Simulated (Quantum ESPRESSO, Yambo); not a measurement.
# PbI2 (P-3m1): Bethe-Salpeter spectra with Yambo, part 3 of 4

Aim: follow the lowest exciton of PbI2 (P-3m1) as the mesh is refined.

Quantum ESPRESSO 7.5 and Yambo 5.3.0; PBE and many-body steps on it, plane waves. Known limits of the many-body steps: not at the basis limit; no spin-orbit coupling in some runs; coarse k mesh; bindings not settled in the k mesh.

So far. Step 7 (Excitons): The lowest state lies at 1.869 eV, 0.395 eV under the direct gap. Step 8 (Empty states on the mesh, 3×3×4 mesh, 114 bands): On this mesh the gap is 1.436 eV.

### 10. k mesh (3×3×4)

This step: Bethe-Salpeter equation on PBE with a scissors shift with spin-orbit coupling, plane waves, norm-conserving pseudopotentials.

bse5.in reads:

```
optics
bss
bse
em1s
dipoles
rim_cut
RandQpts= 1000000
RandGvec= 1 RL
Chimod= "HARTREE"
BSKmod= "SEX"
BSEmod= "resonant"
BSSmod= "d"
BSENGexx= 20 Ry
BSENGBlk= 4 Ry
% BSEQptR
 1 | 1 |
%
% BSEBands
 49 | 58 |
%
% BEnRange
 0 | 4 | eV
%
% BDmRange
 0.1 | 0.1 | eV
%
BEnSteps= 81
% BLongDir
 1 | 0 | 0 |
%
% BndsRnXs
 29 | 114 |
%
NGsBlkXs= 4 Ry
% LongDrXs
 1 | 1 | 1 |
%
% KfnQP_E
 0.828 | 1.0 | 1.0 |
%
WRbsWF
FFTGvecs= 34 Ry
```

Launch:

```sh
> OMP_NUM_THREADS=2 mpirun -n 2 yambo -F bse5.in -J bse5 -C bse5 > bse5.log
```

What it wrote:

```text
 Yambo, version 5.3.0

 [02] CORE Variables Setup
 =========================

  [... cell, symmetries and grids as in the set-up ...]

  [02.05] Energies & Occupations
  ==============================

  [X] === General ===
  [X] Electronic Temperature                        :  0.000000  0.000000 [eV K]
  [X] Bosonic    Temperature                        :  0.000000  0.000000 [eV K]
  [X] Finite Temperature mode                       : no
  [X] El. density                                   :  0.44670E+24 [cm-3]
  [X] Fermi Level                                   :  6.124442 [eV]

  [X] === Gaps and Widths ===
  [X] Conduction Band Min                           :  1.435792 [eV]
  [X] Valence Band Max                              :  0.000000 [eV]
  [X] Filled Bands                                  :   56
  [X] Empty Bands                                   :   57  114
  [X] Direct Gap                                    :  1.435792 [eV]
  [X] Direct Gap localized at k                     :  3
  [X] Indirect Gap                                  :  1.435792 [eV]
  [X] Indirect Gap between kpts                     :  3  3
  [X] Last valence band width                       :  0.786716 [eV]
  [X] 1st conduction band width                     :  2.003242 [eV]

 [03] Transferred momenta grid and indexing
 ==========================================

 [BZ sampling] Q-grid is User defined and/or read from the database

 IBZ Q-points                                      :  10
 BZ  Q-points                                      :   36

 K/Q-points units:
 rlu = crystal or reduced units; cc = cartesian coordinates; iku = interal k-units

 Q [ 1]         [rlu]:  0.000000  0.000000  0.000000
 Q [ 2]         [rlu]:  0.000000  0.000000  0.250000
[...]
Global Gauge                                     : length
  X matrix size                                    :  123
  X band range                                     :   29  114
  X e/h energy range                               : -1.000000 -1.000000 [eV]
  X Time ordering                                  : T
  X Hxc Kernel                                     : HARTREE
  X Drude frequency                                :  0.000000  0.000000
  X poles                                          :  100.0000 [o/o]
  RL vectors in the sum                            :  2815
  [r,Vnl] included                                 : yes
  Field direction                                  :  0.577350E-5  0.577350E-5  0.577350E-5
  BZ energy Double Grid                            : no
  BZ energy DbGd points                            : 0
  BZ Q point size factor                           : -1.000000
  X Optical Averaged directions                    : none

 [08] Bethe Salpeter Equation driver
 ===================================

  [08.01] Bethe Salpeter Equation @q1
  ===================================

   [08.01.01] Transition pre-analysis @q1
   ======================================

   [08.01.02] Transition Groups build-up @q1
   =========================================

   [BSK] Transition groups (total):  20
   [BSK] Size (resonant):   576
   [BSK]         (total):   576
   [BSK] N. of matrices :  1

   [08.01.03] Loading Dipoles @q1
   ==============================

   [08.01.04] Independent Particles properties @q1
   ===============================================

   ==========================================================

   [BSE] Exchange components :  1279
   [BSE] Correlation components :   123   615

    [08.01.05.01] Screened interaction header I/O
    =============================================

    [08.01.05.02] Main kernel loop
    ==============================

    [08.01.05.03] Wave-Function Phases
    ==================================

    [BSE] WF phases found       :  34.16667 [o/o]

   [08.01.06] BSE solver(s) @q1
   ============================

   [08.01.07] Diago Solver @q1
   ===========================

 [11] Game Over & Game summary
```

This step gave:

- transitions in the window: 576
- direct gap of the transition levels: 2.264 eV
- lowest state: 1.879 eV
- first strong exciton (over a fiftieth of the strongest listed): 1.887 eV
- binding of the lowest state below the direct gap: 0.3852 eV
- Coulomb term of one mesh cell: 0.3383 eV

The binding is 1.1 times the screened Coulomb term of one mesh cell (0.34 eV), so it is not shown settled.

The lowest state lies at 1.879 eV, 0.385 eV under the direct gap.

The ε₂ has structure finer than the step of the table below, so its rows give means over 0.25 eV, whole bins alone (the curve runs from 0 to 4 eV). Peaks (eV: height): BSE 1.900: 11.2, 2.350: 16.8, 2.850: 14.1; no electron-hole interaction 2.250: 4.96, 3.450: 16.6.

Field along x; broadening 0.1 eV; transition window only. Limits: finite bands, cutoff and mesh; coarse k mesh; exciton not shown settled in the k mesh. The ε₂ by photon energy; means over each step:

| photon energy (eV) | BSE | no electron-hole interaction |
| --- | --- | --- |
| 0.25 | 0.119 | 0.0668 |
| 0.50 | 0.154 | 0.0804 |
| 0.75 | 0.208 | 0.0989 |
| 1.00 | 0.302 | 0.126 |
| 1.25 | 0.497 | 0.167 |
| 1.50 | 1.09 | 0.240 |
| 1.75 | 5.18 | 0.402 |
| 2.00 | 6.91 | 1.04 |
| 2.25 | 9.41 | 3.78 |
| 2.50 | 9.32 | 3.90 |
| 2.75 | 8.66 | 4.75 |
| 3.00 | 10.7 | 6.89 |
| 3.25 | 8.98 | 7.73 |
| 3.50 | 5.30 | 12.5 |
| 3.75 | 4.16 | 7.96 |

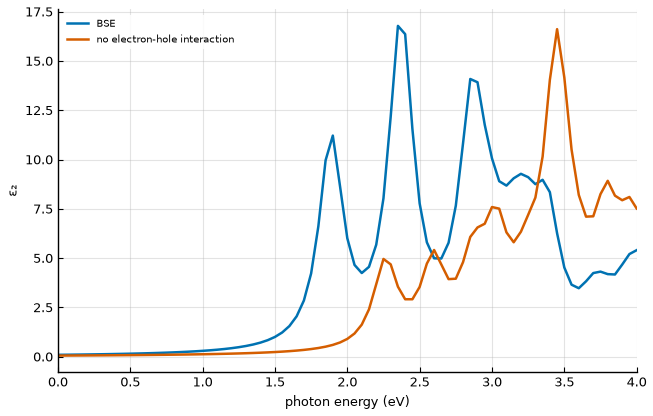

ε₂ against photon energy.

### 11. Empty states on the mesh, 6×6×4 mesh, 114 bands

This step: Quantum ESPRESSO 7.5; DFT, PBE with spin-orbit coupling, plane waves, norm-conserving pseudopotentials.

pw.in reads:

```
&control
  calculation = 'nscf'
  prefix = 'x'
  outdir = 'o'
  pseudo_dir = 'pseudo'
/
&system
  ibrav = 0
  nat = 3
  ntyp = 2
  ecutwfc = 76.0
  nbnd = 114
  force_symmorphic = .true.
  noncolin = .true.
  lspinorb = .true.
/
&electrons
  conv_thr = 1e-9
  electron_maxstep = 80
  diago_full_acc = .true.
  diago_thr_init = 5e-6
/
ATOMIC_SPECIES
  Pb 207.2 Pb.upf
  I 126.9 I.upf
CELL_PARAMETERS angstrom
  4.5550000000 0.0000000000 0.0000000000
  -2.2775000000 3.9447457142 0.0000000000
  0.0000000000 0.0000000000 6.9770000000
ATOMIC_POSITIONS crystal
  Pb 0.0000000000 0.0000000000 0.0000000000
  I 0.3333333333 0.6666666667 0.2650000000
  I 0.6666666667 0.3333333333 0.7350000000
K_POINTS automatic
  6 6 4 0 0 0
```

Launch:

```sh
> OMP_NUM_THREADS=1 mpirun -n 4 pw.x -nk 4 -in pw.in > pw.out
```

What it wrote:

```text
[banner, memory and clock lines left out]
Program PWSCF v.7.5 starts

     Atomic positions and unit cell read from directory:
     o/x.save/

     Message from routine setup:
     using ibrav=0 with symmetry is DISCOURAGED, use correct ibrav instead

     G-vector sticks info

     bravais-lattice index     =            0
     lattice parameter (alat)  =       8.6077  a.u.
     unit-cell volume          =     846.0046 (a.u.)^3
     number of atoms/cell      =            3
     number of atomic types    =            2
     number of electrons       =        56.00
[...]
[... 3 further rows ...]
[...]
27.2603  27.2606

          k = 0.0000 0.0000-0.3264 (  9468 PWs)   bands (ev):

  -132.4509-132.4509 -90.8872 -90.8872 -68.5580 -68.5580 -68.5568 -68.5568
[...]
14.8960  14.8960  16.3194  16.3194  16.3319  16.3319  16.5606  16.5606
     [... 3 further rows ...]
    26.6527  26.6527  26.9455  26.9455  27.0231  27.0231  27.6612  27.6612
    27.7598  27.7601

          k = 0.0000 0.1925 0.0000 (  9437 PWs)   bands (ev):

     [... further k-points ...]

     highest occupied, lowest unoccupied level (ev):     6.1244    7.5602

     XML data file, pseudopotentials, collected wavefunctions
```

The job ended after 1.8 min (4 MPI ranks; peak memory 1 GiB).

Numbers from this step:

```yaml
gap: 1.436 eV
k_of_the_valence_top: 0, 0, -0.5
k_of_the_conduction_bottom: 0, 0, -0.5
least_direct_gap: 1.436 eV
k_points_computed: 24
lowest_point_of_the_top_converged_band_above_the_valence_top: 18.98 eV
```

On this mesh the gap is 1.436 eV.

### 12. Conversion and set-up

This step: Yambo 5.3.0; conversion and set-up on PBE with spin-orbit coupling, plane waves, norm-conserving pseudopotentials.

Launch:

```sh
> (cd o/x.save; p2y > p2y.log; mv SAVE ../..); yambo > setup.log
```

What it wrote:

```text
 Yambo, version 5.3.0

 [02] CORE Variables Setup
 =========================

  [02.01] Unit cells
  ==================

  Cell kind             :  HCP
  Atoms in the cell     :  Pb  I
  number of Pb atoms    :  1
  number of I  atoms    :  2

  List of atomic masses
  Mass of Pb    :  207.2000
  Mass of I     :  126.9000

  List of atomic coordinates    : [cc]
  Pb1       :  0.000000  0.000000  0.000000  order 1
  I1       : -0.43039E-09   4.9697       3.4939      order 2
  I2       :  4.303851  2.484830  9.690695  order 3

[...]
Q [ 1]         [rlu]:  0.000000  0.000000  0.000000
 Q [ 2]         [rlu]:  0.000000  0.000000  0.250000
 Q [ 3]         [rlu]:  0.000000  0.000000 -0.500000
[...]
Q [ 8]         [rlu]:  0.30842E-17  0.33333      0.25000
 Q [ 9]         [rlu]:  0.30842E-17  0.33333     -0.50000
 Q [10]         [rlu]: -0.46263E-17 -0.50000       0.0000
     [... 12 further rows ...]
 Q [23]         [rlu]:  0.30842E-17  0.33333     -0.25000
 Q [24]         [rlu]: -0.166667  0.500000 -0.250000

  [03.01] X indexes
  =================

   [03.01.01] Sigma indexes
   ========================

 [06] Game Over & Game summary
```

### 13. k mesh (6×6×4)

This step: Bethe-Salpeter equation on PBE with a scissors shift with spin-orbit coupling, plane waves, norm-conserving pseudopotentials.

bse7.in, as its differences from bse5.in of step 10:

```diff
@@ -18,3 +18,3 @@
 % BSEBands
- 49 | 58 |
+ 51 | 58 |
 %
```

Launch:

```sh
> OMP_NUM_THREADS=2 mpirun -n 2 yambo -F bse7.in -J bse7 -C bse7 > bse7.log
```

What it wrote:

```text
 Yambo, version 5.3.0

 [02] CORE Variables Setup
 =========================

  [... cell, symmetries and grids as in the set-up ...]

  [02.05] Energies & Occupations
  ==============================

  [X] === General ===
  [X] Electronic Temperature                        :  0.000000  0.000000 [eV K]
  [X] Bosonic    Temperature                        :  0.000000  0.000000 [eV K]
  [X] Finite Temperature mode                       : no
  [X] El. density                                   :  0.44670E+24 [cm-3]
  [X] Fermi Level                                   :  6.124442 [eV]

  [X] === Gaps and Widths ===
  [X] Conduction Band Min                           :  1.435792 [eV]
  [X] Valence Band Max                              :  0.000000 [eV]
  [X] Filled Bands                                  :   56
  [X] Empty Bands                                   :   57  114
  [X] Direct Gap                                    :  1.435792 [eV]
  [X] Direct Gap localized at k                     :  3
  [X] Indirect Gap                                  :  1.435792 [eV]
  [X] Indirect Gap between kpts                     :  3  3
  [X] Last valence band width                       :  0.786716 [eV]
  [X] 1st conduction band width                     :  2.003242 [eV]

 [03] Transferred momenta grid and indexing
 ==========================================

 [BZ sampling] Q-grid is User defined and/or read from the database

 IBZ Q-points                                      :  24
 BZ  Q-points                                      :  144

 K/Q-points units:
 rlu = crystal or reduced units; cc = cartesian coordinates; iku = interal k-units

 Q [ 1]         [rlu]:  0.000000  0.000000  0.000000
 Q [ 2]         [rlu]:  0.000000  0.000000  0.250000
[...]
X matrix size                                    :  123
  X band range                                     :   29  114
  X e/h energy range                               : -1.000000 -1.000000 [eV]
  X Time ordering                                  : T
  X Hxc Kernel                                     : HARTREE
  X Drude frequency                                :  0.000000  0.000000
  X poles                                          :  100.0000 [o/o]
  RL vectors in the sum                            :  2815
  [r,Vnl] included                                 : yes
  Field direction                                  :  0.577350E-5  0.577350E-5  0.577350E-5
  BZ energy Double Grid                            : no
  BZ energy DbGd points                            : 0
  BZ Q point size factor                           : -1.000000
  X Optical Averaged directions                    : none

 [08] Bethe Salpeter Equation driver
 ===================================

  [08.01] Bethe Salpeter Equation @q1
  ===================================

   [08.01.01] Transition pre-analysis @q1
   ======================================

   [08.01.02] Transition Groups build-up @q1
   =========================================

   [BSK] Transition groups (total):   48
   [BSK] Size (resonant):  1728
   [BSK]         (total):  1728
   [BSK] N. of matrices :  1

   [08.01.03] Loading Dipoles @q1
   ==============================

   [08.01.04] Independent Particles properties @q1
   ===============================================

   ==========================================================

   [BSE] Exchange components :  1279
   [BSE] Correlation components :   123   615

    [08.01.05.01] Screened interaction header I/O
    =============================================

    [08.01.05.02] Main kernel loop
    ==============================

    [08.01.05.03] Wave-Function Phases
    ==================================

    [BSE] WF phases found       :  52.08333 [o/o]

   [08.01.06] BSE solver(s) @q1
   ============================

   [08.01.07] Diago Solver @q1
   ===========================

 [11] Game Over & Game summary
```

This step gave:

| Property | Result |
| --- | --- |
| transitions in the window | 1728 |
| direct gap of the transition levels | 2.264 eV |
| lowest state | 2.034 eV |
| first strong exciton (over a fiftieth of the strongest listed) | 2.037 eV |
| binding of the lowest state below the direct gap | 0.2300 eV |
| Coulomb term of one mesh cell | 0.2373 eV |

The binding is 0.97 times the screened Coulomb term of one mesh cell (0.24 eV), so it is not shown settled.

The lowest state lies at 2.034 eV, 0.230 eV under the direct gap.

The ε₂ has structure finer than the step of the table below, so its rows give means over 0.2 eV, whole bins alone (the curve runs from 0 to 4 eV). Peaks (eV: height): BSE 2.55: 12.9, 3.10: 12.0, 3.50: 9.83; no electron-hole interaction 3.65: 9.21, 3.90: 10.8.

Field along x; broadening 0.1 eV; transition window only. Limits: finite bands, cutoff and mesh; exciton not shown settled in the k mesh. The ε₂ by photon energy; means over each step:

| photon energy (eV) | BSE | no electron-hole interaction |
| --- | --- | --- |
| 0.2 | 0.0729 | 0.0469 |
| 0.4 | 0.0858 | 0.0533 |
| 0.6 | 0.103 | 0.0613 |
| 0.8 | 0.126 | 0.0715 |
| 1.0 | 0.158 | 0.0846 |
| 1.2 | 0.207 | 0.102 |
| 1.4 | 0.289 | 0.127 |
| 1.6 | 0.453 | 0.165 |
| 1.8 | 0.956 | 0.233 |
| 2.0 | 2.93 | 0.404 |
| 2.2 | 3.01 | 1.12 |
| 2.4 | 6.57 | 1.22 |
| 2.6 | 11.0 | 2.02 |
| 2.8 | 6.77 | 4.36 |
| 3.0 | 9.47 | 5.15 |
| 3.2 | 9.47 | 5.25 |
| 3.4 | 8.54 | 8.01 |
| 3.6 | 8.59 | 8.73 |
| 3.8 | 5.45 | 8.70 |

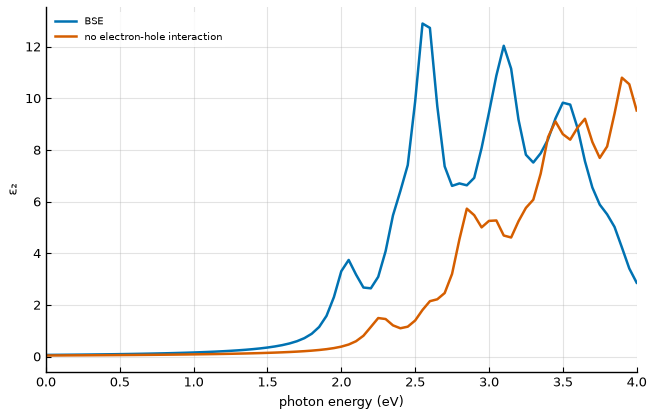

ε₂ against photon energy.

The window of bands is narrower than in the first exciton run, so this row is not like for like with it.

### 14. Empty states on the mesh, 9×9×6 mesh, 114 bands

This step: Quantum ESPRESSO 7.5; DFT, PBE with spin-orbit coupling, plane waves, norm-conserving pseudopotentials.

Changes to pw.in since step 11:

```diff
@@ -34,2 +34,2 @@
 K_POINTS automatic
-  6 6 4 0 0 0
+  9 9 6 0 0 0
```

Launch:

```sh
> OMP_NUM_THREADS=1 mpirun -n 4 pw.x -nk 4 -in pw.in > pw.out
```

What it wrote:

```text
[banner, memory and clock lines left out]
Program PWSCF v.7.5 starts

     Atomic positions and unit cell read from directory:
     o/x.save/

     Message from routine setup:
     using ibrav=0 with symmetry is DISCOURAGED, use correct ibrav instead

     G-vector sticks info

     bravais-lattice index     =            0
     lattice parameter (alat)  =       8.6077  a.u.
     unit-cell volume          =     846.0046 (a.u.)^3
     number of atoms/cell      =            3
     number of atomic types    =            2
     number of electrons       =        56.00
[...]
[... 3 further rows ...]
[...]
26.7625  26.7625

          k = 0.0000 0.0000 0.2176 (  9444 PWs)   bands (ev):

  -132.4509-132.4509 -90.8872 -90.8872 -68.5580 -68.5580 -68.5568 -68.5568
[...]
15.0135  15.0135  15.5984  15.5984  15.6164  15.6164  16.1628  16.1628
     [... 3 further rows ...]
    26.2013  26.2013  26.3588  26.3589  26.3749  26.3749  26.7353  26.7353
    27.4826  27.4827

          k = 0.0000 0.0000-0.3264 (  9468 PWs)   bands (ev):

     [... further k-points ...]

     highest occupied, lowest unoccupied level (ev):     6.1244    7.5602

     XML data file, pseudopotentials, collected wavefunctions
```

The job ended after 4.4 min (4 MPI ranks; peak memory 1 GiB; 18 min of CPU time).

This step gave:

```yaml
gap: 1.436 eV
k_of_the_valence_top: 0, 0, -0.5
k_of_the_conduction_bottom: 0, 0, -0.5
least_direct_gap: 1.436 eV
k_points_computed: 62
lowest_point_of_the_top_converged_band_above_the_valence_top: 18.78 eV
```

On this mesh the gap is 1.436 eV.

### 15. Conversion and set-up

This step: Yambo 5.3.0; conversion and set-up on PBE with spin-orbit coupling, plane waves, norm-conserving pseudopotentials.

Launch:

```sh
> (cd o/x.save; p2y > p2y.log; mv SAVE ../..); yambo > setup.log
```

What it wrote:

```text
 Yambo, version 5.3.0

 [02] CORE Variables Setup
 =========================

  [02.01] Unit cells
  ==================

  Cell kind             :  HCP
  Atoms in the cell     :  Pb  I
  number of Pb atoms    :  1
  number of I  atoms    :  2

  List of atomic masses
  Mass of Pb    :  207.2000
  Mass of I     :  126.9000

  List of atomic coordinates    : [cc]
  Pb1       :  0.000000  0.000000  0.000000  order 1
  I1       : -0.43039E-09   4.9697       3.4939      order 2
  I2       :  4.303851  2.484830  9.690695  order 3

[...]
Q [ 1]         [rlu]:  0.000000  0.000000  0.000000
 Q [ 2]         [rlu]:  0.000000  0.000000  0.166667
 Q [ 3]         [rlu]:  0.000000  0.000000  0.333333
[...]
Q [ 8]         [rlu]:  0.10281E-17  0.11111     -0.50000
 Q [ 9]         [rlu]:  0.20561E-17  0.22222       0.0000
 Q [10]         [rlu]:  0.20561E-17  0.22222      0.16667
     [... 38 further rows ...]
 Q [49]         [rlu]:  0.10281E-17  0.11111     -0.16667
 Q [50]         [rlu]:  0.10281E-17  0.11111     -0.33333

 Remaining 12 points informations can be written running with -fatlog

  [03.01] X indexes
  =================

   [03.01.01] Sigma indexes
   ========================

 [06] Game Over & Game summary
```

(Continued in part 4 of 4.)

[Paths, hosts, dates, memory and timing lines, banners, echoed tables and standing remarks are left out of the program output.]

[Logs are printed without paths, hosts, clocks, repeated set-up lines and the standing remarks that a program may print on its own settings, such as how far it seeks lower states.]

[Runs of the session that timed out or met a known fault of the program may be left out.]

[Hosts, paths, dates, database ids (printed as entryN), source tags and the programs' standing remarks are cut or masked in the printed files.]
